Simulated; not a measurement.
## Run report: SrTl, elastic-constant calculation

The run: elastic-constant calculation of SrTl (Pm-3m, 2 atoms in the cell). Method and program: DFT, PBEsol, PAW with the program's default frozen-core files, scalar-relativistic; elastic constants from stresses of strained cells, no spin polarisation.

The structure derives from an entry of the Crystallography Open Database. It belongs to a series of runs on one base structure; here: at 20 GPa, PAW files.

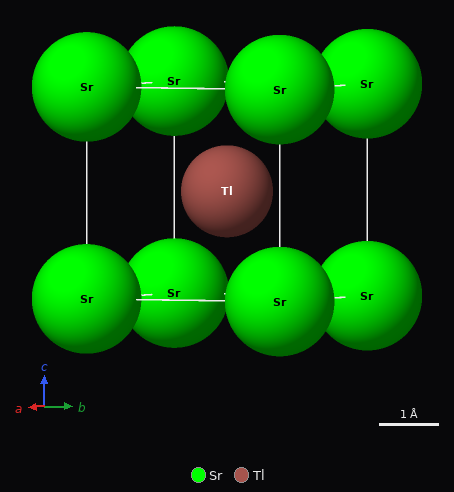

*The input geometry (spheres-only view of the cell of the calculation, seen at an oblique angle).*

### Summary

```csv
quantity,value
outcome,converged
space group (tolerance 0.01 Å),Pm-3m (221)
electrons treated,23
free energy,−14788.0468 eV
Fermi energy,13.314 eV
pressure,19.97 GPa
largest force (length of the vector),under 0.001 eV/Å
hardware,"1 thread of AMD EPYC (Zen 3), 16 GiB of memory available, shared host"
wall time,47 s
peak memory,0.52 GiB
```

### Notes

Spin–orbit coupling is left out, which matters for Tl. The cell is under a pressure of 20.0 GPa at this level, so it is not at its equilibrium volume.

### The input
```yaml
crystal:
  lattice:
    - [3.61873887302, 0.0, 0.0]
    - [0.0, 3.61873887302, 0.0]
    - [0.0, 0.0, 3.61873887302]
  atoms:
    - { symbol: Sr, position: [0.0, 0.0, 0.0] }
    - { symbol: Tl, position: [0.5, 0.5, 0.5] }
kpoints:
  mp_grid: { grid: [12, 12, 12] }
scf:
  occupations: { method: fermi_dirac, width: 0.1 }
hamiltonian:
  xc: pbesol
  pseudopotentials: { kind: paw }
elastic:
  mode: relaxed_ion
  stencil: two_point
  amplitude: 0.003
```

Launched with:
```bash
dft run input.yaml --threads 1 --pin off --max-ram 2560MiB --backend cpu --events-out ev --progress --plain --runs-dir out
```

### What the program printed
```
Engine: dft, x86_64-unknown-linux-gnu
Pseudopotentials: kind: paw
Pseudopotential: Sr, paw, valence charge 10, recommended cutoff 420 eV (normal), Sr.paw
Pseudopotential: Tl, paw, valence charge 13, recommended cutoff 420 eV (normal), Tl.paw
Functional definition: PBEsol
  exchange = pbesol_x
  correlation = pbesol_c
Crystal: 2 atoms, lattice volume = 47.388 Å³
Basis set: ecut = 420 eV, 925 PW (Γ), exchange–correlation on 50×50×50 points (8 copies of the dense FFT grid, shifted against one another)
Bands: 16, of which v1, the nominal top of the filled ones, is band 12 counted from 1 (11 counted from 0)
Symmetry: 48 space group operations
Space group: Pm-3m (ITA 221), of the structure as read, at distance tolerance 3.6e-5 Å
k-points: 84 of 1728
Non-local potential: Sr, projectors of the file, l = 0: 3, l = 1: 2, l = 2: 2
Non-local potential: Tl, projectors of the file, l = 0: 2, l = 1: 2, l = 2: 2, l = 3: 1
PAW form: soft (Blöchl's): semilocal exchange-correlation on the pseudo side does not see the compensation charge
PAW frozen core: Sr, regenerated for the run's functional, and the local potential with it (the file was generated under x = pbe(κ = 0.804, μ = 0.2195149727645171), c = pbe(β = 0.06672455060314922))
PAW frozen core: Tl, regenerated for the run's functional, and the local potential with it (the file was generated under x = pbe(κ = 0.804, μ = 0.2195149727645171), c = pbe(β = 0.06672455060314922))
PAW one-centre angular grid: Sr, 110 points (default); XC on 64 Gauss nodes
PAW one-centre angular grid: Tl, 590 points (default); XC on 64 Gauss nodes
Initial density: superposition of atomic densities (neutral atoms: chi_scale 0, normalization atom), corrected by the library's trained network
Initial wavefunctions: pseudopotential atomic-orbital guess
Functional: x = pbesol(κ = 0.804, μ = 0.12345679012345678), c = pbesol(β = 0.046)
SCF iter   1: F=—  HF=-14788.047636 eV  |F-HF|=—  |Δ(HF+E_count)|=         —  Δρ=3.10e-3  dr2=4.01e-3  ethr=1.77e-3  ⟨swp⟩=8.7  Hψ=8833  notcnv=0
preconditioner: auto → none  [metal: Δε(μ)=0.011 eV  Ē_g=14.866 eV  σ=0.100 eV  W_gap=0.03  n_scr=6 (ndim 8)  ℏωp=24.7 eV  f_vac=0.000  D(μ)=0.90/eV (n_scr^D=6)  sad-step TF]
SCF iter   2: F=—  HF=-14788.047314 eV  |F-HF|=—  |Δ(HF+E_count)|=   3.21e-4  Δρ=1.55e-3  dr2=1.16e-3  ethr=1.74e-5  ⟨swp⟩=2.3  Hψ=2768  notcnv=0
SCF iter   3: F=—  HF=-14788.046843 eV  |F-HF|=—  |Δ(HF+E_count)|=   4.71e-4  Δρ=3.46e-4  dr2=5.54e-5  ethr=5.06e-6  ⟨swp⟩=2.0  Hψ=2235  notcnv=0
SCF iter   4: F=—  HF=-14788.046810 eV  |F-HF|=—  |Δ(HF+E_count)|=   3.35e-5  Δρ=1.12e-4  dr2=4.58e-6  ethr=2.41e-7  ⟨swp⟩=2.1  Hψ=2253  notcnv=0
SCF iter   5: F=—  HF=-14788.046807 eV  |F-HF|=—  |Δ(HF+E_count)|=   2.27e-6  Δρ=2.56e-5  dr2=1.61e-7  ethr=1.99e-8  ⟨swp⟩=3.0  Hψ=2390  notcnv=0
SCF iter   6: F=—  HF=-14788.046811 eV  |F-HF|=—  |Δ(HF+E_count)|=   3.71e-6  Δρ=5.22e-6  dr2=1.04e-8  ethr=6.99e-10  ⟨swp⟩=2.0  Hψ=1859  notcnv=0
SCF iter   7: F=—  HF=-14788.046811 eV  |F-HF|=—  |Δ(HF+E_count)|=   2.55e-9  Δρ=3.33e-7  dr2=2.49e-11  ethr=4.53e-11  ⟨swp⟩=2.1  Hψ=2238  notcnv=0
SCF iter   8: F=—  HF=-14788.046811 eV  |F-HF|=—  |Δ(HF+E_count)|=  3.64e-12  Δρ=8.51e-8  dr2=2.51e-12  ethr=1.08e-13 (applied; sched 1.00e-12)  ⟨swp⟩=2.3  Hψ=2381  notcnv=0
SCF iter   9: F=-14788.046811 eV  HF=-14788.046811 eV  |F-HF|=5.46e-12  |Δ(HF+E_count)|=  9.09e-12  Δρ=7.59e-9  dr2=1.06e-14  ethr=1.00e-12  ⟨swp⟩=4.0  Hψ=6264  notcnv=0
SCF 1 converged in 9 iterations: F = -14788.046811 eV  dr2 = 1.06e-14
  greatest PAW one-centre occupation: 0.987 electrons in one spin orbital (limit 2), on the Sr atom at site 0 (counted from 0), in its partial waves of l = 0
Crystal: 2 atoms, lattice volume = 47.246 Å³
Symmetry: 16 space group operations
k-points: 196 of 1728
Initial density: handed on by an earlier stage of this run
Initial wavefunctions: those handed on with the density
iter 1 solved again at ethr=2.98e-7 eV; its pass at ethr=3.10e-3 eV (dr2=6.86e-5 eV) is discarded
SCF iter   1: F=—  HF=-14788.028956 eV  |F-HF|=—  |Δ(HF+E_count)|=         —  Δρ=2.14e-4  dr2=3.53e-5  ethr=2.98e-7  ⟨swp⟩=3.1  Hψ=21743  notcnv=0
preconditioner: auto → none  [metal: Δε(μ)=0.004 eV  Ē_g=14.883 eV  σ=0.100 eV  W_gap=0.01  n_scr=6 (ndim 8)  ℏωp=24.8 eV  f_vac=0.000  D(μ)=0.91/eV (n_scr^D=6)]
SCF iter   2: F=—  HF=-14788.028924 eV  |F-HF|=—  |Δ(HF+E_count)|=   3.21e-5  Δρ=7.97e-5  dr2=1.74e-6  ethr=1.54e-7  ⟨swp⟩=2.0  Hψ=4618  notcnv=0
SCF iter   3: F=—  HF=-14788.028923 eV  |F-HF|=—  |Δ(HF+E_count)|=   5.03e-7  Δρ=3.07e-5  dr2=2.68e-7  ethr=7.54e-9  ⟨swp⟩=2.2  Hψ=4800  notcnv=0
SCF iter   4: F=—  HF=-14788.028923 eV  |F-HF|=—  |Δ(HF+E_count)|=   2.69e-9  Δρ=9.77e-6  dr2=2.42e-8  ethr=1.16e-9  ⟨swp⟩=1.9  Hψ=3520  notcnv=0
SCF iter   5: F=—  HF=-14788.028923 eV  |F-HF|=—  |Δ(HF+E_count)|=   2.84e-9  Δρ=1.46e-6  dr2=4.74e-10  ethr=1.05e-10  ⟨swp⟩=2.9  Hψ=5281  notcnv=0
SCF iter   6: F=—  HF=-14788.028923 eV  |F-HF|=—  |Δ(HF+E_count)|=  2.69e-10  Δρ=1.27e-7  dr2=5.20e-12  ethr=2.06e-12  ⟨swp⟩=2.5  Hψ=5189  notcnv=0
SCF iter   7: F=—  HF=-14788.028923 eV  |F-HF|=—  |Δ(HF+E_count)|=  3.64e-12  Δρ=2.51e-8  dr2=2.34e-13  ethr=2.26e-14 (applied; sched 1.00e-12)  ⟨swp⟩=2.0  Hψ=5449  notcnv=0
SCF iter   8: F=-14788.028923 eV  HF=-14788.028923 eV  |F-HF|=3.64e-12  |Δ(HF+E_count)|=  7.28e-12  Δρ=3.33e-9  dr2=2.55e-15  ethr=1.00e-12  ⟨swp⟩=4.8  Hψ=11052  notcnv=0
SCF 2 converged in 8 iterations: F = -14788.028923 eV  dr2 = 2.55e-15
Crystal: 2 atoms, lattice volume = 47.531 Å³
iter 1 solved again at ethr=9.34e-12 eV; its pass at ethr=3.10e-3 eV (dr2=2.15e-9 eV) is discarded
SCF iter   1: F=—  HF=-14788.064376 eV  |F-HF|=—  |Δ(HF+E_count)|=         —  Δρ=5.13e-6  dr2=2.21e-9  ethr=9.34e-12  ⟨swp⟩=4.0  Hψ=23442  notcnv=0
preconditioner: auto → none  [metal: Δε(μ)=0.005 eV  Ē_g=14.868 eV  σ=0.100 eV  W_gap=0.01  n_scr=6 (ndim 8)  ℏωp=24.7 eV  f_vac=0.000  D(μ)=0.91/eV (n_scr^D=6)]
SCF iter   2: F=—  HF=-14788.064358 eV  |F-HF|=—  |Δ(HF+E_count)|=   1.78e-5  Δρ=2.52e-6  dr2=2.80e-10  ethr=9.34e-12  ⟨swp⟩=2.0  Hψ=5424  notcnv=0
SCF iter   3: F=—  HF=-14788.064358 eV  |F-HF|=—  |Δ(HF+E_count)|=   3.13e-9  Δρ=5.89e-7  dr2=1.68e-11  ethr=1.22e-12  ⟨swp⟩=2.1  Hψ=5357  notcnv=0
SCF iter   4: F=—  HF=-14788.064358 eV  |F-HF|=—  |Δ(HF+E_count)|=  1.84e-10  Δρ=1.15e-7  dr2=1.15e-12  ethr=7.29e-14 (applied; sched 1.00e-12)  ⟨swp⟩=2.0  Hψ=4574  notcnv=0
SCF iter   5: F=-14788.064358 eV  HF=-14788.064358 eV  |F-HF|=5.46e-12  |Δ(HF+E_count)|=  3.64e-12  Δρ=2.24e-8  dr2=3.56e-14  ethr=1.00e-12  ⟨swp⟩=5.0  Hψ=11462  notcnv=0
SCF 3 converged in 5 iterations: F = -14788.064358 eV  dr2 = 3.56e-14
Symmetry: 8 space group operations
k-points: 301 of 1728
iter 1 solved again at ethr=1.03e-7 eV; its pass at ethr=3.10e-3 eV (dr2=2.37e-5 eV) is discarded
SCF iter   1: F=—  HF=-14788.046720 eV  |F-HF|=—  |Δ(HF+E_count)|=         —  Δρ=7.42e-5  dr2=2.05e-6  ethr=1.03e-7  ⟨swp⟩=3.1  Hψ=33907  notcnv=0
preconditioner: auto → none  [metal: Δε(μ)=0.009 eV  Ē_g=14.880 eV  σ=0.100 eV  W_gap=0.02  n_scr=6 (ndim 8)  ℏωp=24.7 eV  f_vac=0.000  D(μ)=0.91/eV (n_scr^D=6)]
SCF iter   2: F=—  HF=-14788.046701 eV  |F-HF|=—  |Δ(HF+E_count)|=   1.89e-5  Δρ=3.48e-5  dr2=4.06e-7  ethr=8.91e-9  ⟨swp⟩=1.2  Hψ=5044  notcnv=0
SCF iter   3: F=—  HF=-14788.046701 eV  |F-HF|=—  |Δ(HF+E_count)|=   2.68e-8  Δρ=3.24e-6  dr2=1.72e-9  ethr=1.76e-9  ⟨swp⟩=2.3  Hψ=6563  notcnv=0
SCF iter   4: F=—  HF=-14788.046701 eV  |F-HF|=—  |Δ(HF+E_count)|=  8.40e-10  Δρ=2.22e-7  dr2=1.71e-11  ethr=7.50e-12  ⟨swp⟩=2.1  Hψ=8420  notcnv=0
SCF iter   5: F=—  HF=-14788.046701 eV  |F-HF|=—  |Δ(HF+E_count)|=  1.82e-12  Δρ=5.84e-8  dr2=1.13e-12  ethr=7.42e-14 (applied; sched 1.00e-12)  ⟨swp⟩=2.0  Hψ=8418  notcnv=0
SCF iter   6: F=-14788.046701 eV  HF=-14788.046701 eV  |F-HF|=0.00e0  |Δ(HF+E_count)|=  3.64e-12  Δρ=1.64e-8  dr2=3.06e-14  ethr=1.00e-12  ⟨swp⟩=5.3  Hψ=19841  notcnv=0
SCF 4 converged in 6 iterations: F = -14788.046701 eV  dr2 = 3.06e-14
iter 1 solved again at ethr=2.00e-12 eV; its pass at ethr=3.10e-3 eV (dr2=4.59e-10 eV) is discarded
SCF iter   1: F=—  HF=-14788.046719 eV  |F-HF|=—  |Δ(HF+E_count)|=         —  Δρ=2.48e-6  dr2=4.78e-10  ethr=2.00e-12  ⟨swp⟩=4.1  Hψ=36251  notcnv=0
preconditioner: auto → none  [metal: Δε(μ)=0.010 eV  Ē_g=14.880 eV  σ=0.100 eV  W_gap=0.02  n_scr=6 (ndim 8)  ℏωp=24.7 eV  f_vac=0.000  D(μ)=0.91/eV (n_scr^D=6)]
SCF iter   2: F=—  HF=-14788.046701 eV  |F-HF|=—  |Δ(HF+E_count)|=   1.74e-5  Δρ=1.23e-6  dr2=7.76e-11  ethr=2.00e-12  ⟨swp⟩=2.0  Hψ=8420  notcnv=0
SCF iter   3: F=—  HF=-14788.046701 eV  |F-HF|=—  |Δ(HF+E_count)|=  7.19e-10  Δρ=2.38e-7  dr2=2.55e-12  ethr=3.37e-13 (applied; sched 1.00e-12)  ⟨swp⟩=2.1  Hψ=5821  notcnv=0
SCF iter   4: F=—  HF=-14788.046701 eV  |F-HF|=—  |Δ(HF+E_count)|=  2.91e-11  Δρ=5.02e-8  dr2=4.84e-13  ethr=1.11e-14 (applied; sched 1.00e-12)  ⟨swp⟩=2.0  Hψ=7096  notcnv=0
SCF iter   5: F=-14788.046701 eV  HF=-14788.046701 eV  |F-HF|=5.46e-12  |Δ(HF+E_count)|=  3.64e-12  Δρ=1.71e-8  dr2=1.46e-14  ethr=1.00e-12  ⟨swp⟩=5.0  Hψ=17327  notcnv=0
SCF 5 converged in 5 iterations: F = -14788.046701 eV  dr2 = 1.46e-14
SCF converged after 9 iterations
Free energy (F): -14788.046811 eV
Harris-Foulkes:  -14788.046811 eV  (|F-HF|=5.46e-12)
Internal energy: -14788.016598 eV  (E = F + TS)
E sigma→0 (E₀):  -14788.031704 eV
Entropy (-TS):   -0.030213 eV (-15.107 meV/atom)
Fermi energy:    13.313601 eV
--- Per-component energies (eV) ---
  E_band       = -4.324508
  E_kinetic    = 589.115728
  E_local      = -1308.044111  (includes V_loc(G=0)·N_el)
  E_nonlocal   = 522.513529
  E_hartree    = 409.117529
  E_xc         = -404.920946
  E_vxc        = -309.919594  (∫ρ·V_xc dr)
  E_paw        = -12662.609685  (= ΣΔE_a)
  E_vpaw       = -316.225150  (= ΣTr[D̂ρ^β])
  E_aug_tail   = 0.000032  (compensation charges beyond the density's cutoff)
  E_ewald      = -1933.361287
  E_core_change = 0.172612  (= ΣΔE_core)
  E_smearing   = -0.030213  (= −TS)
  E_closure    = 0.000000  (closes the sum)
  Σ components = -14788.046811   (vs F -14788.046811, Δ=0.00e0)
--- Forces (eV/Å), atoms counted from 1 ---
  atom   1  Sr    -0.00000000     0.00000000    -0.00000000
  atom   2  Tl     0.00000000     0.00000000     0.00000000
  max |Σ_I F_I| component: 5.78e-29 eV/Å
--- Stress (GPa, compression-positive) ---
       19.966424       0.000000       0.000000
        0.000000      19.966424       0.000000
        0.000000       0.000000      19.966424
  P = ⅓ Tr σ = 19.9664 GPa (199.664 kbar)
--- Band table (eV; the first three rows and the last of 84) ---
  k-point 0: bands = ["-21.8590", "-3.8152", "-3.8152", "-3.8152", "1.2250", "1.2250", "1.5820", "1.5820", "1.5820", "4.0599", "14.3076", "14.3076", "17.2460", "17.2460", "17.2460", "19.5637"]
  k-point 1: bands = ["-21.8556", "-3.8723", "-3.8143", "-3.8143", "1.2289", "1.2539", "1.5828", "1.5828", "1.5837", "4.1801", "14.1555", "14.3168", "16.9509", "16.9509", "16.9813", "19.5483"]
  k-point 2: bands = ["-21.8464", "-4.0231", "-3.8120", "-3.8120", "1.2394", "1.3326", "1.5851", "1.5851", "1.5884", "4.5251", "13.4891", "14.3425", "16.3582", "16.3582", "16.8995", "19.5064"]
  k-point 83: bands = ["-21.7192", "-4.3464", "-4.3464", "-4.3464", "1.5896", "1.5896", "1.5896", "1.8660", "1.8660", "9.0211", "10.8460", "10.8460", "10.8460", "19.6367", "19.6367", "19.6367"]
--- Elastic constants: 2 strain directions × 2 members + reference (group order 48) ---
  dense FFT box of the reference and of every strained cell: 25×25×25
  strains applied: 11, 23; error gains: componentwise 1.00 (the most a stress slope's error grows in a printed constant), spectral 1.73 (1 for all six strains in a standard setting)
  C = ∂σ_k/∂η_j (tension-positive GPa; Voigt order 11 22 33 23 13 12):
       126.961    102.538    102.538     -0.000     -0.000     -0.000
       102.538    126.961    102.538     -0.000     -0.000     -0.000
       102.538    102.538    126.961     -0.000     -0.000     -0.000
        -0.000     -0.000     -0.000     72.177      0.000      0.000
        -0.000     -0.000      0.000      0.000     72.177      0.000
        -0.000      0.000     -0.000      0.000      0.000     72.177
  reference stress σ⁰ (GPa):    -19.966    -19.966    -19.966     -0.000     -0.000     -0.000
  C* (energy form; C + prestress term) asymmetry max|C*_kj − C*_jk| = 8.527e-14 GPa — a small one proves nothing (zero by symmetry where the batch's group is 432, −43m or m−3m); a large one is finite-difference/SCF noise where every solve meets its electron count
  moduli (Voigt/Reuss/Hill, GPa): K = 110.68/110.68/110.68   G = 48.19/24.35/36.27   E = 98.09   ν = 0.352
  mechanically stable: yes (min eigenvalue of sym C = 24.42 GPa)
  strain η (Voigt 11):  stress-route row diagonal C_11 = 126.96 GPa, energy-path curvature d²(F+E_count+ΔE)/dδ²/Ω₀ = 126.97 GPa
         δ    σ_11 (GPa)             F (eV)   n_scf  n_hpsi   n_pw
    -3.000e-3     -20.3497      -14788.0289233       8   64928    940   relax 0 steps, max|allowed force component| 9.56e-30 eV/Å
     3.000e-3     -19.5879      -14788.0643579       5   53517    952   relax 0 steps, max|allowed force component| 3.25e-29 eV/Å
  strain η (Voigt 23):  stress-route row diagonal C_44 = 72.18 GPa, energy-path curvature d²(F+E_count+ΔE)/dδ²/Ω₀ = 82.16 GPa
         δ    σ_23 (GPa)             F (eV)   n_scf  n_hpsi   n_pw
    -3.000e-3      -0.2165      -14788.0467012       6   87211    948   relax 0 steps, max|allowed force component| 1.30e-29 eV/Å
     3.000e-3       0.2165      -14788.0467012       5   79941    948   relax 0 steps, max|allowed force component| 2.60e-29 eV/Å
```

### File elastic.tsv
```
# convention: tension-positive GPa; Voigt order 11 22 33 23 13 12; engineering shear strains; stresses and constants hold the Pulay correction, whose part of sigma0, of c and of each member's stress the lines and columns named pulay_correction_..._gpa give (of
# sigma0_gpa = -1.9966424071e1 -1.9966424071e1 -1.9966424071e1 -0.0000000000e0 -0.0000000000e0 -0.0000000000e0
# pulay_correction_sigma0_gpa = -3.1305669864e-2 -3.1305669864e-2 -3.1305669864e-2 -0.0000000000e0 -0.0000000000e0 1.4136420795e-21
# c_energy_asymmetry_gpa = 8.5265128291e-14
# group_order = 48
# error_gain_componentwise = 1.0000000000e0	error_gain_spectral = 1.7320508076e0
# k_voigt_gpa = 1.1067939519e2	k_reuss_gpa = 1.1067939519e2	k_hill_gpa = 1.1067939519e2
# g_voigt_gpa = 4.8191024097e1	g_reuss_gpa = 2.4349145361e1	g_hill_gpa = 3.6270084729e1
# youngs_gpa = 9.8094890300e1	poisson = 3.5228372133e-1
# min_eigenvalue_gpa = 2.4422738924e1	stable = true
# k	c_k1_gpa	c_k2_gpa	c_k3_gpa	c_k4_gpa	c_k5_gpa	c_k6_gpa	c_energy_k1_gpa	c_energy_k2_gpa	c_energy_k3_gpa	c_energy_k4_gpa	c_energy_k5_gpa	c_energy_k6_gpa	pulay_correction_c_k1_gpa	pulay_correction_c_k2_gpa	pulay_correction_c_k3_gpa	pulay_correction_c_k4_gpa	pu
```
